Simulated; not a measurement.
# Run report: C2H7GaO, geometry relaxation

System: C2H7GaO.
Method: RKS PBE0-D4/def2-SVP.

The input holds or restrains some coordinates.

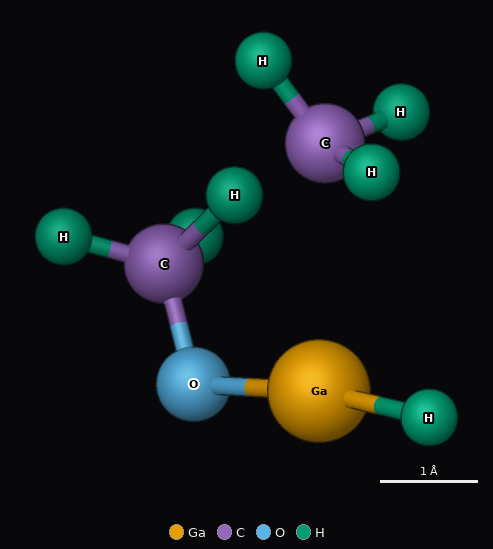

**Figure 1.** The starting structure (ball-and-stick view, seen at a tilt). Sticks mark near contacts.

Input
```yaml
crystal:
  periodic: [false, false, false]
  atoms:
    - {symbol: Ga, position_ang: [-0.852200, -0.345100, 1.527200]}
    - {symbol: C, position_ang: [1.260800, -0.136300, 0.097300]}
    - {symbol: O, position_ang: [-1.887100, 0.143300, -0.052800]}
    - {symbol: C, position_ang: [-1.115600, 0.399300, -1.102800]}
    - {symbol: H, position_ang: [0.083400, 0.204800, -0.627400]}
    - {symbol: H, position_ang: [-0.064900, -0.747100, 3.122300]}
    - {symbol: H, position_ang: [1.597000, -0.168300, 1.139800]}
    - {symbol: H, position_ang: [1.856800, 0.626500, -0.402300]}
    - {symbol: H, position_ang: [1.487200, -1.106100, -0.345100]}
    - {symbol: H, position_ang: [-1.227100, -0.311300, -1.924000]}
    - {symbol: H, position_ang: [-1.138300, 1.440200, -1.432100]}
basis:
  gaussian: {orbitals: def2-SVP}
hamiltonian: {xc: pbe0, dispersion: d4}
relax: {f_tol: 0.04, max_steps: 150, escape_saddle: false, constraints: [{distance: [1, 4]}, {distance: [0, 3]}, {distance: [0, 1]}, {distance: [3, 4]}]}
```

Hardware: 4 threads of Arm Neoverse V1, 23 GiB of memory available, shared host.

Command:
```bash
dft run in.yaml --threads 4 --pin off --events-out ev --progress --plain --max-ram 9574MiB
```

Log
```
Functional definition: PBE0
  name "PBE0"
  cite "Adamo & Barone, J. Chem. Phys. 110, 6158 (1999) doi:10.1063/1.478522"
  cite "Perdew, Burke & Ernzerhof, Phys. Rev. Lett. 77, 3865 (1996) doi:10.1103/PhysRevLett.77.3865"
  parent pbe
  parameter a = 0.25
  parameter kappa = 0.804
  parameter beta = 0.06672455060314922
  exchange = (1 - a)*pbe_x(kappa = kappa, mu = beta*pi^2/3) + a*exact_x
  correlation = pbe_c(beta = beta)
1191 factors; integrals over basis functions are off by at most 3.2e-4 eV
mean field evaluation 1: about -56575.0327 eV, gradient 6.9e1 eV
mean field evaluation 2: about -56467.3622 eV, gradient 1.9e2 eV
mean field evaluation 4: about -56586.0072 eV, gradient 2.9e1 eV
mean field evaluation 8: about -56587.7676 eV, gradient 1.5e-1 eV
mean field evaluation 16: about -56587.7859 eV, gradient 7.3e-5 eV
mean field -56587.78593229 eV, -2079.5627764326 hartree, gradient 1.4e-5 eV, S^2 0.000000; 0 other end points of the search recorded, 0 dependent functions left out
the calculation of the forces begins
reference -56587.78596188 eV, -2079.5627775201 hartree; 29, 29 occupied and 80, 80 virtual orbitals, 1191 factors
relax step   1: F+E_penalty+E_count = -56587.95435387 eV  Δ(F+E_penalty+E_count) = +0.000e0 eV  max|allowed force component| = 1.319e0 eV/Å  Δτ_max = 0.0000 Å  (30 SCF iters, accepted)
  distance C 1 - H 4 held at 1.424012 Å   reaction = -7.7815e-1 eV/Å
  distance Ga 0 - C 3 held at 2.745981 Å   reaction = -3.9083e-1 eV/Å
  distance Ga 0 - C 1 held at 2.559879 Å   reaction = +1.7662e0 eV/Å
  distance C 3 - H 4 held at 1.304391 Å   reaction = +5.7696e-1 eV/Å
these checks for a lower state are left out or cut short: starts, cluster_reference, orbital_swaps, neighbouring_geometries, increment
1191 factors; integrals over basis functions are off by at most 4.0e-4 eV
mean field -56588.11074694 eV, -2079.5747131508 hartree, gradient 1.6e-5 eV, S^2 0.000000; 0 other end points of the search recorded, 0 dependent functions left out
the calculation of the forces begins
reference -56588.11077657 eV, -2079.5747142399 hartree; 29, 29 occupied and 80, 80 virtual orbitals, 1191 factors
relax step   2: F+E_penalty+E_count = -56588.27857888 eV  Δ(F+E_penalty+E_count) = -3.242e-1 eV  max|allowed force component| = 1.451e0 eV/Å  Δτ_max = 0.1942 Å  (33 SCF iters, accepted)
  distance C 1 - H 4 held at 1.424012 Å   reaction = -1.4971e0 eV/Å
  distance Ga 0 - C 3 held at 2.745981 Å   reaction = +1.2195e-1 eV/Å
  distance Ga 0 - C 1 held at 2.559879 Å   reaction = +2.0200e0 eV/Å
  distance C 3 - H 4 held at 1.304391 Å   reaction = +7.1363e-1 eV/Å
these checks for a lower state are left out or cut short: starts, cluster_reference, orbital_swaps, neighbouring_geometries, increment
1191 factors; integrals over basis functions are off by at most 5.8e-4 eV
mean field evaluation 32: about -56588.3923 eV, gradient 1.6e-5 eV
mean field -56588.39233968 eV, -2079.5850614934 hartree, gradient 1.6e-5 eV, S^2 0.000000; 0 other end points of the search recorded, 0 dependent functions left out
the calculation of the forces begins
reference -56588.39236908 eV, -2079.5850625738 hartree; 29, 29 occupied and 80, 80 virtual orbitals, 1191 factors
relax step   3: F+E_penalty+E_count = -56588.55999671 eV  Δ(F+E_penalty+E_count) = -2.814e-1 eV  max|allowed force component| = 1.089e0 eV/Å  Δτ_max = 0.1955 Å  (33 SCF iters, accepted)
  distance C 1 - H 4 held at 1.424012 Å   reaction = -2.3196e0 eV/Å
  distance Ga 0 - C 3 held at 2.745981 Å   reaction = +6.6034e-1 eV/Å
  distance Ga 0 - C 1 held at 2.559879 Å   reaction = +2.1399e0 eV/Å
  distance C 3 - H 4 held at 1.304391 Å   reaction = +7.7832e-1 eV/Å
these checks for a lower state are left out or cut short: starts, cluster_reference, orbital_swaps, neighbouring_geometries, increment
1191 factors; integrals over basis functions are off by at most 6.3e-4 eV
mean field -56588.63350012 eV, -2079.5939239759 hartree, gradient 1.5e-5 eV, S^2 0.000000; 0 other end points of the search recorded, 0 dependent functions left out
the calculation of the forces begins
reference -56588.63352961 eV, -2079.5939250596 hartree; 29, 29 occupied and 80, 80 virtual orbitals, 1191 factors
relax step   4: F+E_penalty+E_count = -56588.80159469 eV  Δ(F+E_penalty+E_count) = -2.416e-1 eV  max|allowed force component| = 5.994e-1 eV/Å  Δτ_max = 0.1960 Å  (33 SCF iters, accepted)
  distance C 1 - H 4 held at 1.424012 Å   reaction = -2.7976e0 eV/Å
  distance Ga 0 - C 3 held at 2.745981 Å   reaction = +6.7310e-1 eV/Å
  distance Ga 0 - C 1 held at 2.559879 Å   reaction = +2.1336e0 eV/Å
  distance C 3 - H 4 held at 1.304391 Å   reaction = +9.9819e-1 eV/Å
these checks for a lower state are left out or cut short: starts, cluster_reference, orbital_swaps, neighbouring_geometries, increment
1191 factors; integrals over basis functions are off by at most 6.9e-4 eV
mean field -56588.78054676 eV, -2079.5993278404 hartree, gradient 1.8e-5 eV, S^2 0.000000; 0 other end points of the search recorded, 0 dependent functions left out
the calculation of the forces begins
reference -56588.78057621 eV, -2079.5993289224 hartree; 29, 29 occupied and 80, 80 virtual orbitals, 1191 factors
relax step   5: F+E_penalty+E_count = -56588.94800233 eV  Δ(F+E_penalty+E_count) = -1.464e-1 eV  max|allowed force component| = 4.375e-1 eV/Å  Δτ_max = 0.1960 Å  (30 SCF iters, accepted)
  distance C 1 - H 4 held at 1.424012 Å   reaction = -3.1269e0 eV/Å
  distance Ga 0 - C 3 held at 2.745981 Å   reaction = +9.4045e-1 eV/Å
  distance Ga 0 - C 1 held at 2.559879 Å   reaction = +1.9219e0 eV/Å
  distance C 3 - H 4 held at 1.304391 Å   reaction = +8.2800e-1 eV/Å
these checks for a lower state are left out or cut short: starts, cluster_reference, orbital_swaps, neighbouring_geometries, increment
1191 factors; integrals over basis functions are off by at most 7.4e-4 eV
mean field -56588.86154987 eV, -2079.6023046496 hartree, gradient 2.2e-5 eV, S^2 0.000000; 0 other end points of the search recorded, 0 dependent functions left out
the calculation of the forces begins
reference -56588.86157936 eV, -2079.6023057336 hartree; 29, 29 occupied and 80, 80 virtual orbitals, 1191 factors
relax step   6: F+E_penalty+E_count = -56589.02955111 eV  Δ(F+E_penalty+E_count) = -8.155e-2 eV  max|allowed force component| = 1.414e-1 eV/Å  Δτ_max = 0.2000 Å  (31 SCF iters, accepted)
  distance C 1 - H 4 held at 1.424012 Å   reaction = -2.7278e0 eV/Å
  distance Ga 0 - C 3 held at 2.745981 Å   reaction = +1.0034e0 eV/Å
  distance Ga 0 - C 1 held at 2.559879 Å   reaction = +1.7201e0 eV/Å
  distance C 3 - H 4 held at 1.304391 Å   reaction = +1.3859e0 eV/Å
these checks for a lower state are left out or cut short: starts, cluster_reference, orbital_swaps, neighbouring_geometries, increment
1191 factors; integrals over basis functions are off by at most 6.9e-4 eV
mean field -56588.86924842 eV, -2079.6025875663 hartree, gradient 8.2e-6 eV, S^2 0.000000; 0 other end points of the search recorded, 0 dependent functions left out
the calculation of the forces begins
reference -56588.86927809 eV, -2079.6025886564 hartree; 29, 29 occupied and 80, 80 virtual orbitals, 1191 factors
relax step   7: F+E_penalty+E_count = -56589.03696794 eV  Δ(F+E_penalty+E_count) = -7.417e-3 eV  max|allowed force component| = 1.658e-1 eV/Å  Δτ_max = 0.0772 Å  (31 SCF iters, accepted)
  distance C 1 - H 4 held at 1.424012 Å   reaction = -2.7803e0 eV/Å
  distance Ga 0 - C 3 held at 2.745981 Å   reaction = +1.0451e0 eV/Å
  distance Ga 0 - C 1 held at 2.559879 Å   reaction = +1.5839e0 eV/Å
  distance C 3 - H 4 held at 1.304391 Å   reaction = +1.3303e0 eV/Å
these checks for a lower state are left out or cut short: starts, cluster_reference, orbital_swaps, neighbouring_geometries, increment
1191 factors; integrals over basis functions are off by at most 7.0e-4 eV
mean field evaluation 64: about -56588.8707 eV, gradient 2.3e-5 eV
mean field -56588.87065804 eV, -2079.6026393688 hartree, gradient 7.1e-6 eV, S^2 0.000000; 0 other end points of the search recorded, 0 dependent functions left out
the calculation of the forces begins
reference -56588.87068763 eV, -2079.6026404564 hartree; 29, 29 occupied and 80, 80 virtual orbitals, 1191 factors
relax step   8: F+E_penalty+E_count = -56589.03850370 eV  Δ(F+E_penalty+E_count) = -1.536e-3 eV  max|allowed force component| = 1.895e-2 eV/Å  Δτ_max = 0.0134 Å  (30 SCF iters, accepted)
```

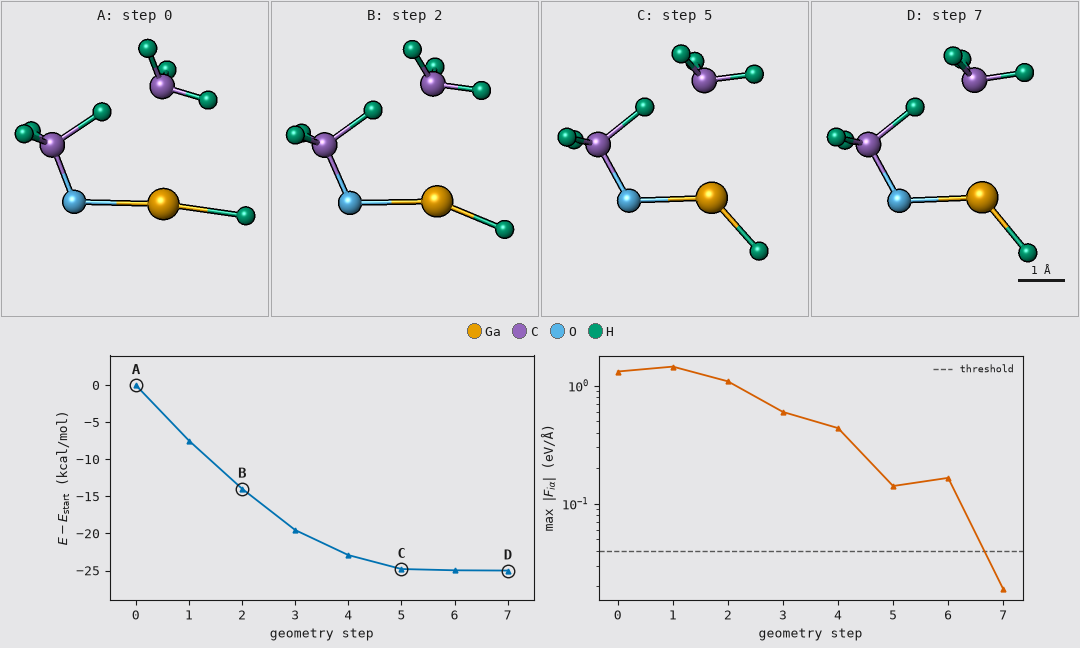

**Figure 2.** Frames of the restrained relaxation (ball-and-stick view, seen on its broad side) above the curves, on which the letters mark them (the first geometry is step 0 here and step 1 in the log).

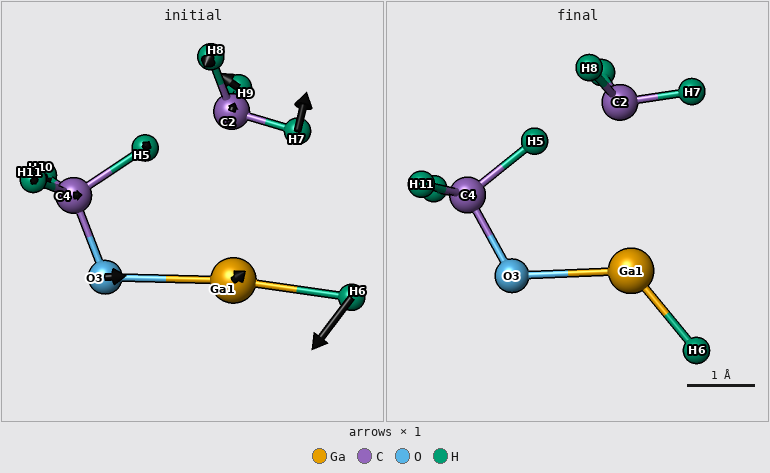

**Figure 3.** Before (left) and after (right) the restrained relaxation, at one scale (ball-and-stick view, seen on its broad side). The black arrows give the displacements, at true length. After 7 geometry steps the energy has fallen by 25.0 kcal/mol. The largest force component left free by the constraints goes from 1.3 to 0.019 eV/Å. The largest move after the best rigid fit is that of H6, 1.01 Å. Largest moves by element: H 1.01 Å, O 0.34 Å, Ga 0.26 Å, C 0.15 Å. Distances before and after: Ga1–H6 1.824 → 1.569 Å, Ga1–O3 1.951 → 1.814 Å, O3–C4 1.328 → 1.401 Å, C2–H7 1.096 → 1.107 Å. Among the angles that change: O3–Ga1–H6 173.0° → 127.3°, H5–C4–H10 105.7° → 111.0°, Ga1–O3–C4 112.4° → 116.7°. (Atoms are counted from 1 in the order of the input.)

```
  distance C 1 - H 4 held at 1.424012 Å   reaction = -2.7058e0 eV/Å
  distance Ga 0 - C 3 held at 2.745981 Å   reaction = +9.8086e-1 eV/Å
  distance Ga 0 - C 1 held at 2.559879 Å   reaction = +1.6230e0 eV/Å
  distance C 3 - H 4 held at 1.304391 Å   reaction = +1.4262e0 eV/Å
1191 factors; integrals over basis functions are off by at most 7.0e-4 eV
mean field -56588.87065804 eV, -2079.6026393688 hartree, gradient 7.1e-6 eV, S^2 0.000000; 1 other end points of the search recorded, 0 dependent functions left out
the calculation of the forces begins
reference -56588.87068763 eV, -2079.6026404564 hartree; 29, 29 occupied and 80, 80 virtual orbitals, 1191 factors
Total energy: -56589.03853330 eV, -2079.6088086707 hartree
Atom 0 at    -0.619364    -0.300830     1.625491 Å, force     1.133302     0.321950    -1.936237 eV/Å
Atom 1 at     1.400750    -0.148136     0.060626 Å, force     1.002300    -0.629764     2.340940 eV/Å
Atom 2 at    -1.679236     0.113021     0.212644 Å, force    -0.007088    -0.000704     0.017268 eV/Å
Atom 3 at    -1.038052     0.325272    -1.015174 Å, force     1.506840    -0.431028     1.340956 eV/Å
Atom 4 at     0.199205     0.129575    -0.651397 Å, force    -3.628995     0.727826    -1.769604 eV/Å
Atom 5 at    -1.070387    -0.584275     3.101149 Å, force    -0.002416     0.000403    -0.003554 eV/Å
Atom 6 at     2.139007    -0.392513     0.847939 Å, force    -0.001077     0.000002     0.009904 eV/Å
Atom 7 at     1.686957     0.842417    -0.321138 Å, force     0.008179     0.006458     0.001446 eV/Å
Atom 8 at     1.513768    -0.926958    -0.707625 Å, force     0.001052     0.003084     0.002690 eV/Å
Atom 9 at    -1.349949    -0.414499    -1.772456 Å, force    -0.003309    -0.010782    -0.006190 eV/Å
Atom 10 at    -1.182699     1.356824    -1.379959 Å, force    -0.008787     0.012555     0.002382 eV/Å
Dipole moment:     0.262773    -0.082684     0.259867 e Å
```

Trajectory as extended XYZ (Å, eV, eV/Å), 8 frames, from step=1 to step=8
```
11
Properties=species:S:1:pos:R:3:forces:R:3 step=1 energy=-56587.95435
Ga   -0.8522   -0.3451    1.5272    1.9201   0.0867  -0.5281
C     1.2608   -0.1363    0.0973   -0.5289  -0.4484   1.2368
O    -1.8871    0.1433   -0.0528   -0.6304  -0.3325   1.3190
C    -1.1156    0.3993   -1.1028    0.7169  -0.0202  -0.0849
H     0.0834    0.2048   -0.6274   -0.8570   0.3168  -0.7263
H    -0.0649   -0.7471    3.1223   -0.9228   0.2492  -0.8344
H     1.5970   -0.1683    1.1398    0.3694  -0.0444   0.4357
H     1.8568    0.6265   -0.4023   -0.0770   0.4256  -0.1973
H     1.4872   -1.1061   -0.3451    0.0002  -0.3586  -0.1666
H    -1.2271   -0.3113   -1.9240   -0.0412  -0.3432  -0.3547
H    -1.1383    1.4402   -1.4321    0.0506   0.4690  -0.0991
11
Properties=species:S:1:pos:R:3:forces:R:3 step=2 energy=-56588.27858
Ga   -0.7958   -0.3417    1.5546    1.4953   0.3411  -1.7741
C     1.2880   -0.1453    0.0808   -0.1529  -0.4624   1.9380
O    -1.8682    0.1309    0.0049   -0.1722  -0.3652   1.4509
C    -1.1091    0.3897   -1.0735    1.1510  -0.0200  -0.2171
H     0.1019    0.1970   -0.6290   -1.6667   0.3962  -1.0166
H    -0.2517   -0.7204    3.0762   -0.6542   0.0952  -0.1496
H     1.6773   -0.1776    1.1181    0.4593  -0.0548  -0.1019
H     1.8177    0.6648   -0.4398   -0.1730   0.0931   0.0047
H     1.5074   -1.1137   -0.3854   -0.0107  -0.0676  -0.0734
H    -1.2364   -0.3252   -1.9031   -0.1625  -0.0604  -0.0539
H    -1.1311    1.4413   -1.4037   -0.1133   0.1048  -0.0069
11
Properties=species:S:1:pos:R:3:forces:R:3 step=3 energy=-56588.56000
Ga   -0.7581   -0.3445    1.5647    1.3642   0.5422  -2.4071
C     1.3146   -0.1473    0.0756    0.4086  -0.5539   2.5511
O    -1.8355    0.1179    0.0632    0.3118  -0.2996   1.0888
C    -1.0904    0.3834   -1.0621    1.2751  -0.1977   0.2309
H     0.1259    0.1858   -0.6343   -2.4790   0.5590  -1.3446
H    -0.4458   -0.7040    3.0929   -0.5728   0.0297   0.0517
H     1.8105   -0.1907    1.0783    0.2659  -0.0359  -0.4811
H     1.7766    0.6968   -0.4675   -0.2049  -0.1075   0.0989
H     1.5131   -1.1097   -0.4211   -0.0181   0.0956  -0.0644
H    -1.2664   -0.3277   -1.8952   -0.1911   0.0934   0.1752
H    -1.1448    1.4400   -1.3944   -0.1596  -0.1254   0.1006
11
Properties=species:S:1:pos:R:3:forces:R:3 step=4 energy=-56588.80159
Ga   -0.7346   -0.3305    1.5666    1.9654   0.3205  -1.7002
C     1.3382   -0.1473    0.0756    0.8858  -0.6216   2.8491
O    -1.7495    0.0954    0.1437   -0.2458   0.1538  -0.4861
C    -1.0626    0.3775   -1.0662    1.2496  -0.4678   1.1241
H     0.1579    0.1769   -0.6522   -2.9972   0.6755  -1.6327
H    -0.6411   -0.6937    3.1056   -0.4715   0.0662  -0.1709
H     1.9268   -0.2065    1.0318    0.0626  -0.0157  -0.5994
H     1.7446    0.7205   -0.4775   -0.1423  -0.1723   0.1367
H     1.5167   -1.0970   -0.4560   -0.0247   0.1560  -0.0610
H    -1.3181   -0.3308   -1.8851   -0.1396   0.1673   0.3576
H    -1.1783    1.4354   -1.3861   -0.1424  -0.2618   0.1829
11
Properties=species:S:1:pos:R:3:forces:R:3 step=5 energy=-56588.94800
Ga   -0.6933   -0.3103    1.5855    1.5411   0.3421  -1.9860
C     1.3720   -0.1458    0.0820    1.1558  -0.7006   2.7534
O    -1.7229    0.0982    0.1500   -0.0447  -0.0452   0.2466
C    -1.0368    0.3635   -1.0543    0.9711  -0.4286   1.2037
H     0.1832    0.1623   -0.6387   -3.2753   0.7454  -1.8950
H    -0.8367   -0.6823    3.1063   -0.2638   0.0586  -0.0979
H     2.0683   -0.2331    0.9608   -0.2350  -0.0075  -0.4375
H     1.7225    0.7424   -0.4696   -0.0743  -0.0621   0.0745
H     1.5183   -1.0686   -0.5050   -0.0654   0.1475  -0.0361
H    -1.3640   -0.3395   -1.8489    0.1551   0.0955   0.1558
H    -1.2106    1.4132   -1.3679    0.1353  -0.1450   0.0186
11
Properties=species:S:1:pos:R:3:forces:R:3 step=6 energy=-56589.02955
Ga   -0.6335   -0.3082    1.6188    1.2668   0.3850  -2.0831
C     1.3931   -0.1415    0.0637    1.0198  -0.6639   2.3923
O    -1.6827    0.1105    0.2016   -0.1075  -0.0424   0.1273
C    -1.0404    0.3346   -1.0197    1.5527  -0.4018   1.2714
H     0.1967    0.1358   -0.6571   -3.5629   0.7206  -1.7228
H    -1.0272   -0.6229    3.0920   -0.0998  -0.0170   0.1414
H     2.1172   -0.3227    0.8859   -0.0277  -0.0148  -0.1407
H     1.6957    0.8113   -0.3964   -0.0150  -0.0017   0.0593
H     1.5059   -0.9791   -0.6421    0.0255   0.0315   0.0357
H    -1.3540   -0.3943   -1.7864   -0.0183   0.0210  -0.0227
H    -1.1708    1.3765   -1.3602   -0.0335  -0.0165  -0.0581
11
Properties=species:S:1:pos:R:3:forces:R:3 step=7 energy=-56589.03697
Ga   -0.6153   -0.2942    1.6254    1.0570   0.2694  -1.9096
C     1.4032   -0.1489    0.0578    1.0416  -0.6132   2.3974
O    -1.6851    0.1013    0.2126    0.1658   0.0431  -0.0960
C    -1.0363    0.3258   -1.0163    1.3556  -0.4806   1.4505
H     0.2007    0.1278   -0.6530   -3.6475   0.7329  -1.7615
H    -1.0768   -0.5836    3.1013    0.0320   0.0190  -0.0497
H     2.1410   -0.3863    0.8490   -0.0152   0.0093  -0.0083
H     1.6885    0.8408   -0.3283    0.0076  -0.0208  -0.0073
H     1.5204   -0.9367   -0.7013   -0.0275   0.0332  -0.0057
H    -1.3537   -0.4073   -1.7784    0.0207   0.0051   0.0011
H    -1.1865    1.3611   -1.3686    0.0099   0.0028  -0.0109
11
Properties=species:S:1:pos:R:3:forces:R:3 step=8 energy=-56589.03850
Ga   -0.6194   -0.3008    1.6255    1.1333   0.3220  -1.9362
C     1.4007   -0.1481    0.0606    1.0023  -0.6298   2.3409
O    -1.6792    0.1130    0.2126   -0.0071  -0.0007   0.0173
C    -1.0381    0.3253   -1.0152    1.5068  -0.4310   1.3410
H     0.1992    0.1296   -0.6514   -3.6290   0.7278  -1.7696
H    -1.0704   -0.5843    3.1011   -0.0024   0.0004  -0.0036
H     2.1390   -0.3925    0.8479   -0.0011   0.0000   0.0099
H     1.6870    0.8424   -0.3211    0.0082   0.0065   0.0014
H     1.5138   -0.9270   -0.7076    0.0011   0.0031   0.0027
H    -1.3499   -0.4145   -1.7725   -0.0033  -0.0108  -0.0062
H    -1.1827    1.3568   -1.3800   -0.0088   0.0126   0.0024
```

Results in brief

- outcome: converged under the restraints of the input
- total energy: −56589.0385 eV
- mean-field energy: −56588.8707 eV
- dispersion energy: −0.1678 eV
- SCF solution under orbital rotations: stable
- largest force (length of the vector) at the end, held atoms and coordinates included: 4.103 eV/Å
- dipole moment: 1.82 D
- wall time: 17 s (CPU time 59 s)
- peak memory: 0.26 GiB
